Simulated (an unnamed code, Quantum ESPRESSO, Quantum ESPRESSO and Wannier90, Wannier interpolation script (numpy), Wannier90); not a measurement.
# Ni: intrinsic Hall effects

Aim: the intrinsic anomalous Hall and Nernst conductivities of Ni, and how far they are converged.

Main program and level: Quantum ESPRESSO and Wannier90; PBE, plane waves, spinors with spin–orbit coupling; Wannier interpolation.

**What experiment says.** Anomalous Hall conductivity: -646 S/cm (counted along the magnetisation); bulk nickel, as quoted in X. Wang, D. Vanderbilt, J. R. Yates and I. Souza, arXiv:0708.0858 (2007), Table II.

### 1. Starting point

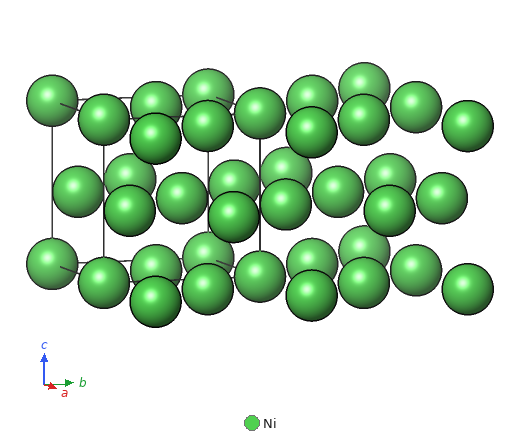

The cell as given, slightly off an axis (nickel green). 2×2×1 cells are drawn. This picture shows the conventional cell, with its axes. Some periodic images of atoms are drawn too.

The cell is taken from the Crystallography Open Database. 

### 2. The state with spin–orbit coupling

Without spin–orbit coupling the anomalous Hall conductivity of a collinear magnet vanishes, so the run uses two-component states. It also sets the energy scale for the windows of the Wannier step. With the coupling on, the direction of the moments lowers the symmetry and decides which components may be finite.

Starting order: parallel moments, majority spin along (0.58, 0.58, 0.58).

File scf.in:

```
&control
  calculation = 'scf', prefix = 'w', outdir = './tmp', pseudo_dir = './pseudo'
/
&system
  ibrav = 0, nat = 1, ntyp = 1
  ecutwfc = 83
  occupations = 'smearing', smearing = 'fd', degauss = 0.003675
  nbnd = 29
  noncolin = .true., lspinorb = .true.
  starting_magnetization(1) = 0.067, angle1(1) = 54.7356, angle2(1) = 45.0000
/
&electrons
  conv_thr = 1e-09, mixing_beta = 0.4, mixing_mode = 'plain', electron_maxstep = 100
/
CELL_PARAMETERS angstrom
 0.00000000 1.76193500 1.76193500
 1.76193500 0.00000000 1.76193500
 1.76193500 1.76193500 0.00000000
ATOMIC_SPECIES
 Ni 1.0 Ni.upf
ATOMIC_POSITIONS crystal
 Ni 0.00000000 0.00000000 0.00000000
K_POINTS automatic
 10 10 10 0 0 0
```

Launch:

```console
$ OMP_NUM_THREADS=1 mpirun -n 4 pw.x -nk 4 -in scf.in > scf.out
```

The program printed:

```text
[excerpt: banner, timings and solver notes left out]
Program PWSCF v.7.5 starts
     bravais-lattice index     =            0
     lattice parameter (alat)  =       4.7087  a.u.
     unit-cell volume          =      73.8238 (a.u.)^3
     number of atoms/cell      =            1
     number of atomic types    =            1
     number of electrons       =        18.00
     number of Kohn-Sham states=           29
     kinetic-energy cutoff     =      83.0000  Ry
     charge density cutoff     =     332.0000  Ry
     scf convergence threshold =      1.0E-09
     mixing beta               =       0.4000
     number of iterations used =            8  plain     mixing
     Exchange-correlation= PBE
                           (   1   4   3   4   0   0   0)
     Noncollinear calculation with spin-orbit
     celldm(1)=   4.708730  celldm(2)=   0.000000  celldm(3)=   0.000000
     celldm(4)=   0.000000  celldm(5)=   0.000000  celldm(6)=   0.000000
     crystal axes: (cart. coord. in units of alat)
               a(1) = (   0.000000   0.707107   0.707107 )
               a(2) = (   0.707107   0.000000   0.707107 )
               a(3) = (   0.707107   0.707107   0.000000 )
     reciprocal axes: (cart. coord. in units 2 pi/alat)
               b(1) = ( -0.707107  0.707107  0.707107 )
               b(2) = (  0.707107 -0.707107  0.707107 )
               b(3) = (  0.707107  0.707107 -0.707107 )
     PseudoPot. # 1 for Ni read from file:
     ./pseudo/Ni.upf
     Pseudo is Norm-conserving + core correction, Zval = 18.0
     Generated using ONCVPSP code by D. R. Hamann
     atomic species   valence    mass     pseudopotential
     Ni               18.00     1.00000     Ni( 1.00)
     12 Sym. Ops., with inversion, found
   Cartesian axes
     site n.     atom                  positions (alat units)
         1        Ni     tau(   1) = (   0.0000000   0.0000000   0.0000000  )
     number of k points=   116  Fermi-Dirac smearing, width (Ry)=  0.0037
     Number of k-points >= 100: set verbosity='high' to print them.
     Dense  grid:     7631 G-vectors     FFT dimensions: (  27,  27,  27)
     Estimated max dynamical RAM per process >      46.64 MB
     Estimated total dynamical RAM >     164.22 MB
     Generating pointlists ...
     new r_m :   0.4125 (alat units)  1.9424 (a.u.) for type    1
     Initial potential from superposition of free atoms
     starting charge      17.9998, renormalised to      18.0000
 ==============================================================================
[... cut ...]
     iteration #  8     ecut=    83.00 Ry     beta= 0.40
     total energy              =    -335.53391370 Ry
     estimated scf accuracy    <       0.00000005 Ry
     total magnetization       =     0.42     0.42     0.42 Bohr mag/cell
     absolute magnetization    =     0.82 Bohr mag/cell
     iteration #  9     ecut=    83.00 Ry     beta= 0.40
     total energy              =    -335.53391370 Ry
     estimated scf accuracy    <       0.00000001 Ry
     total magnetization       =     0.42     0.42     0.42 Bohr mag/cell
     absolute magnetization    =     0.82 Bohr mag/cell
     iteration # 10     ecut=    83.00 Ry     beta= 0.40
 ==============================================================================
     atom number    1 relative position :    0.0000   0.0000   0.0000
     charge :    16.704351  (integrated on a sphere of radius 0.412)
     magnetization :          0.441006    0.441006    0.441006
     magnetization/charge:    0.026401    0.026401    0.026401
     polar coord.: r, theta, phi [deg] :     0.763845   54.735610   45.000000
 ==============================================================================
     End of self-consistent calculation
     Number of k-points >= 100: set verbosity='high' to print the bands.
     the Fermi energy is    18.5048 ev
!    total energy              =    -335.53391370 Ry
     estimated scf accuracy    <          4.5E-10 Ry
     smearing contrib. (-TS)   =      -0.00094989 Ry
     internal energy E=F+TS    =    -335.53296381 Ry
     The total energy is F=E-TS. E is the sum of the following terms:
     one-electron contribution =    -163.07368673 Ry
     hartree contribution      =      93.45515639 Ry
     xc contribution           =     -42.83859185 Ry
     ewald contribution        =    -223.07584162 Ry
     total magnetization       =     0.42     0.42     0.42 Bohr mag/cell
     absolute magnetization    =     0.82 Bohr mag/cell
     convergence has been achieved in  10 iterations
     XML data file, charge density, pseudopotentials, collected wavefunctions
     Called by init_run:
     Called by electrons:
     Called by c_bands:
     Called by *egterg:
     Called by h_psi:
                                        0.00s GPU  (    1125 calls)
     General routines
     Parallel routines
=------------------------------------------------------------------------------=
   JOB DONE.
=------------------------------------------------------------------------------=
=------------------------------------------------------------------------------=
   JOB DONE.
=------------------------------------------------------------------------------=
```

Elapsed: 55 s, on 4 MPI ranks of Arm Neoverse N1, shared host; 3.7 min of CPU time.

Numbers from this step:

| Quantity | Value |
| --- | --- |
| Fermi energy | 18.50 eV |
| magnetization | 0.42, 0.42, 0.42 μB |
| absolute magnetization | 0.82 μB |

Spin moment in the sphere by atom:

| atom | x (μB) | y (μB) | z (μB) | size |
| --- | --- | --- | --- | --- |
| Ni1 | 0.441 | 0.441 | 0.441 | 0.764 |

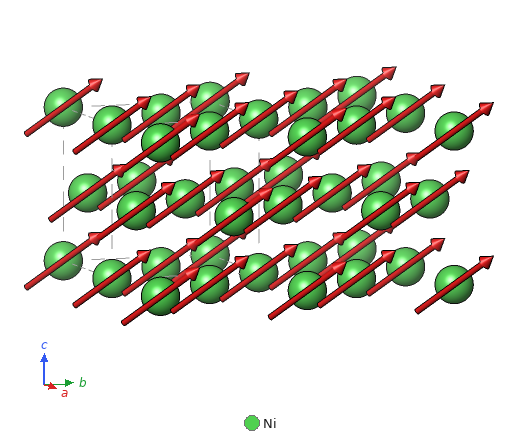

Spin moment in the sphere as arrows, the longest 0.764 μB. 2×2×1 conventional cells are drawn. Some periodic images of atoms are drawn too.

The run ends ferromagnetic, in the typed pattern.

### 3. States along a path

A path that lies mostly off the mesh serves as the test of the interpolation.

File bands.in:

```
&control
  calculation = 'bands', prefix = 'w', outdir = './tmp', pseudo_dir = './pseudo', verbosity = 'low'
/
&system
  ibrav = 0, nat = 1, ntyp = 1
  ecutwfc = 83
  occupations = 'smearing', smearing = 'fd', degauss = 0.003675
  nbnd = 29
  noncolin = .true., lspinorb = .true.
  starting_magnetization(1) = 0.067, angle1(1) = 54.7356, angle2(1) = 45.0000
/
&electrons
  conv_thr = 1e-09, mixing_beta = 0.4, mixing_mode = 'plain', electron_maxstep = 100, diago_full_acc = .true.
/
CELL_PARAMETERS angstrom
 0.00000000 1.76193500 1.76193500
 1.76193500 0.00000000 1.76193500
 1.76193500 1.76193500 0.00000000
ATOMIC_SPECIES
 Ni 1.0 Ni.upf
ATOMIC_POSITIONS crystal
 Ni 0.00000000 0.00000000 0.00000000
K_POINTS crystal_b
6
 0.00000000 0.00000000 0.00000000 10
 0.50000000 0.00000000 0.50000000 10
 0.62500000 0.25000000 0.62500000 10
 0.37500000 0.37500000 0.75000000 10
 0.00000000 0.00000000 0.00000000 10
 0.50000000 0.50000000 0.50000000 10
```

Launch:

```console
$ OMP_NUM_THREADS=1 mpirun -n 4 pw.x -nk 4 -in bands.in > bands.out
```

The program printed:

```text
[excerpt: banner, timings and solver notes left out]
[banner, memory and clock lines left out]
     bravais-lattice index     =            0
     lattice parameter (alat)  =       4.7087  a.u.
     unit-cell volume          =      73.8238 (a.u.)^3
     number of atoms/cell      =            1
     number of atomic types    =            1
     number of electrons       =        18.00
     number of Kohn-Sham states=           29
     kinetic-energy cutoff     =      83.0000  Ry
     charge density cutoff     =     332.0000  Ry
     Exchange-correlation= PBE
[...]
17.7458  17.7844  18.6033  18.6848  24.6290  25.0594  40.4321  40.5917
    42.8392  42.9174  43.0663  43.1410  45.7058
          k = 0.3536 0.3536 0.3536 (   960 PWs)   bands (ev):
   -85.2011 -84.3782 -46.8392 -46.6240 -44.8281 -44.5288 -44.3204 -43.9368
    13.5477  14.0639  15.8781  16.0481  16.6357  16.7972  17.7200  17.8161
    18.0314  18.1107  18.6391  18.7213  24.0027  24.4929  40.3514  40.5125
    42.8180  42.8912  43.0602  43.1297  45.5275
     XML data file, pseudopotentials, collected wavefunctions
                                        0.00s GPU  (     478 calls)
                                        0.00s GPU  (     478 calls)
```

Elapsed: 18 s, on 4 MPI ranks.

### 4. Non-self-consistent run

This interface needs every point of a uniform mesh, without symmetry, and many empty states for the outer window.

File nscf.in:

```
&control
  calculation = 'nscf', prefix = 'w', outdir = './tmp', pseudo_dir = './pseudo', verbosity = 'low'
/
&system
  ibrav = 0, nat = 1, ntyp = 1
  ecutwfc = 83
  occupations = 'smearing', smearing = 'fd', degauss = 0.003675
  nbnd = 46
  noncolin = .true., lspinorb = .true.
  starting_magnetization(1) = 0.067, angle1(1) = 54.7356, angle2(1) = 45.0000
  nosym = .true., noinv = .true.
/
&electrons
  conv_thr = 1e-09, mixing_beta = 0.4, mixing_mode = 'plain', electron_maxstep = 100, diago_full_acc = .true.
/
CELL_PARAMETERS angstrom
 0.00000000 1.76193500 1.76193500
 1.76193500 0.00000000 1.76193500
 1.76193500 1.76193500 0.00000000
ATOMIC_SPECIES
 Ni 1.0 Ni.upf
ATOMIC_POSITIONS crystal
 Ni 0.00000000 0.00000000 0.00000000
K_POINTS crystal
343
 0.0000000000 0.0000000000 0.0000000000 0.00291545
 0.0000000000 0.0000000000 0.1428571429 0.00291545
 0.0000000000 0.0000000000 0.2857142857 0.00291545
 ... (the rest of the uniform mesh)
```

Launch:

```console
$ OMP_NUM_THREADS=1 mpirun -n 4 pw.x -nk 4 -in nscf.in > nscf.out
```

The program printed:

```text
[excerpt: banner, timings and solver notes left out]
[banner, memory and clock lines left out]
     bravais-lattice index     =            0
     lattice parameter (alat)  =       4.7087  a.u.
     unit-cell volume          =      73.8238 (a.u.)^3
     number of atoms/cell      =            1
     number of atomic types    =            1
     number of electrons       =        18.00
     number of Kohn-Sham states=           46
     kinetic-energy cutoff     =      83.0000  Ry
     charge density cutoff     =     332.0000  Ry
[...]
new r_m :   0.4125 (alat units)  1.9424 (a.u.) for type    1
     The potential is recalculated from file :
     ./tmp/w.save/charge-density
     Starting wfcs are   20 randomized atomic wfcs +   26 random wfcs
     Band Structure Calculation
     End of band structure calculation
     Number of k-points >= 100: set verbosity='high' to print the bands.
     the Fermi energy is    18.5343 ev
     (compare with:    18.5048 eV, computed in scf)
     XML data file, pseudopotentials, collected wavefunctions
                                        0.00s GPU  (    2204 calls)
                                        0.00s GPU  (    2204 calls)
```

It took 2.6 min on 4 MPI ranks; 10 min of CPU time.

### 5. The interface to Wannier90

Overlaps between neighbouring points give spreads and the position operator; the spin matrices serve the spin current.

File pw2wan.in:

```
&inputpp
  outdir = './tmp', prefix = 'w', seedname = 'w'
  write_mmn = .true., write_amn = .true., write_spn = .true., spn_formatted = .true., write_uHu = .true.
/
```

Launch:

```console
$ OMP_NUM_THREADS=1 mpirun -n 4 pw2wannier90.x -in pw2wan.in > pw2wannier90.out
```

The program printed:

```text
[excerpt: banner, timings and solver notes left out]
[banner, memory and clock lines left out]
     Reading nscf_save data
     ./tmp/w.save/
     IMPORTANT: XC functional enforced from input :
     Exchange-correlation= PBE
                           (   1   4   3   4   0   0   0)
     Any further DFT definition will be discarded
     Please, verify this is what you really want
     Reading collected, re-writing distributed wavefunctions
      Spin CASE ( non-collinear )
  Wannier mode is: standalone
  -----------------
  *** Reading nnkp
  -----------------
[...]
0.000000    0.000000    0.000000  0  1  1    1.000000
    0.000000    0.000000    0.000000  1  1  1    1.000000
[... cut ...]
  MMN calculated
  ------------------
  *** Compute  Spin
  ------------------
  Number of local k points =      343
     341     342     343
  SPIN calculated
  ----------------
  *** Compute Orb
  ----------------
  *** Compute  uHu
  Number of local k points =      343
     341     342     343
  uHu calculated
  *** SHC terms are not computed
  ----------------
  *** Write bands
  ----------------
  *** Plot info is not printed
  *** Parity info is not printed
  ------------
  *** Stop pp
  ------------
     Internal routines:
     Internal routines:
```

It took 2 min on 4 MPI ranks.

### 6. Wannier90

The subspace is chosen for smoothness across the zone with the frozen states kept; with no localisation steps the functions are the projections of the trial orbitals on that subspace.

File w.win:

```
num_wann = 18
num_bands = 38
exclude_bands = 1-8
dis_win_max = 59.91
dis_froz_max = 21.5
dis_num_iter = 100
dis_conv_tol = 1e-7
dis_mix_ratio = 0.8
num_iter = 0
conv_tol = 1e-6
conv_window = 4
num_print_cycles = 50
guiding_centres = true
spinors = true
spn_formatted = true
write_u_matrices = true
begin projections
f=0.000000,0.000000,0.000000:s;p;d
end projections
begin unit_cell_cart
ang
 0.00000000 1.76193500 1.76193500
 1.76193500 0.00000000 1.76193500
 1.76193500 1.76193500 0.00000000
end unit_cell_cart
begin atoms_frac
Ni 0.00000000 0.00000000 0.00000000
end atoms_frac
mp_grid = 7 7 7
begin kpoints
 0.0000000000 0.0000000000 0.0000000000
 0.0000000000 0.0000000000 0.1428571429
 0.0000000000 0.0000000000 0.2857142857
 ... (the rest of the uniform mesh)
end kpoints
```

Launch:

```console
$ OMP_NUM_THREADS=1 mpirun -n 4 wannier90.x w > wannier90.out
```

The program printed:

```text
[excerpt: banners, tables of k-points and intermediate centres left out]
                                    SYSTEM
                                    ------
                              Lattice Vectors (Ang)
                    a_1     0.000000   1.761935   1.761935
                    a_2     1.761935   0.000000   1.761935
                    a_3     1.761935   1.761935   0.000000
                   Unit Cell Volume:      10.93955  (Ang^3)
                        Reciprocal-Space Vectors (Ang^-1)
                    b_1    -1.783035   1.783035   1.783035
                    b_2     1.783035  -1.783035   1.783035
                    b_3     1.783035   1.783035  -1.783035
 *----------------------------------------------------------------------------*
 |   Site       Fractional Coordinate          Cartesian Coordinate (Ang)     |
 +----------------------------------------------------------------------------+
 | ni   1   0.00000   0.00000   0.00000   |    0.00000   0.00000   0.00000    |
 *----------------------------------------------------------------------------*
                                ------------
                                K-POINT GRID
                                ------------
             Grid size =  7 x  7 x  7      Total points =  343
 *---------------------------------- MAIN ------------------------------------*
 |  Number of Wannier Functions               :                18             |
 |  Number of Objective Wannier Functions     :                18             |
 |  Number of input Bloch states              :                38             |
 |  Output verbosity (1=low, 5=high)          :                 1             |
[... cut ...]
 |  Iter     Omega_I(i-1)      Omega_I(i)      Delta (frac.)    Time   |<-- DIS
 +---------------------------------------------------------------------+<-- DIS
[... further iterations ...]
             <<<      Delta < 1.000E-07  over  3 iterations     >>>
             <<< Disentanglement convergence criteria satisfied >>>
        Final Omega_I    10.50089626 (Ang^2)
 +----------------------------------------------------------------------------+
 Writing checkpoint file w.chk... done
 *------------------------------- WANNIERISE ---------------------------------*
[... further iterations ...]
 | Iter  Delta Spread     RMS Gradient      Spread (Ang^2)  |<-- CONV
 +--------------------------------------------------------------------+<-- CONV
 Initial State
      0     0.201E+02     0.0000000000       20.1290388140  <-- CONV
 Final State
  WF centre and spread    1  (  0.000000,  0.000000,  0.000000 )     1.85313086
  WF centre and spread    2  ( -0.000000, -0.000000, -0.000000 )     1.85929652
  WF centre and spread    3  (  0.000000,  0.000000, -0.000000 )     1.90678362
  WF centre and spread    4  ( -0.000000,  0.000000, -0.000000 )     1.91387851
  WF centre and spread    5  ( -0.000000, -0.000000, -0.000000 )     1.90677578
  WF centre and spread    6  (  0.000000,  0.000000, -0.000000 )     1.91388853
  WF centre and spread    7  (  0.000000, -0.000000,  0.000000 )     1.90677578
  WF centre and spread    8  ( -0.000000,  0.000000, -0.000000 )     1.91388853
  WF centre and spread    9  ( -0.000000, -0.000000, -0.000000 )     0.49924601
  WF centre and spread   10  ( -0.000000, -0.000000, -0.000000 )     0.50357002
  WF centre and spread   11  (  0.000000,  0.000000, -0.000000 )     0.48917823
  WF centre and spread   12  (  0.000000, -0.000000, -0.000000 )     0.49381797
  WF centre and spread   13  (  0.000000, -0.000000, -0.000000 )     0.48917823
  WF centre and spread   14  (  0.000000,  0.000000, -0.000000 )     0.49381797
  WF centre and spread   15  ( -0.000000,  0.000000,  0.000000 )     0.49924511
  WF centre and spread   16  (  0.000000, -0.000000,  0.000000 )     0.50357094
  WF centre and spread   17  ( -0.000000, -0.000000,  0.000000 )     0.48917765
  WF centre and spread   18  (  0.000000, -0.000000,  0.000000 )     0.49381855
  Sum of centres and spreads (  0.000000,  0.000000, -0.000000 )    20.12903881
         Spreads (Ang^2)       Omega I      =    10.500896263
        ================       Omega D      =     0.000041174
                               Omega OD     =     9.628101377
    Final Spread (Ang^2)       Omega Total  =    20.129038814
 Writing checkpoint file w.chk... done
 *---------------------------------------------------------------------------*
 |                               PLOTTING                                    |
 *---------------------------------------------------------------------------*
 All done: wannier90 exiting
```

Hardware: 4 MPI ranks.

This step gave:

| Property | Result |
| --- | --- |
| gauge-invariant spread | 10.50 Å² |
| diagonal spread | 4.12e-5 Å² |
| off-diagonal spread | 9.628 Å² |
| total spread | 20.13 Å² |

(Part 1 of 3 ends here.)

[Logs and program files are shortened in this print: banners, set-up blocks, solver, clock and traceback lines can be left out without a mark of their own.]

[Logs are printed without paths, hosts, clocks, repeated set-up lines and the standing remarks that a program may print on its own settings, such as how far it seeks lower states.]

[Hosts, paths, dates, database ids (printed as entryN), source tags and the programs' standing remarks are cut or masked in the printed files.]

[Where a cell is said to come from a database of computed structures, the database is the Materials Project.]

[Lattice constants of own cells that a recipe calls measured were typed without a cited source.]
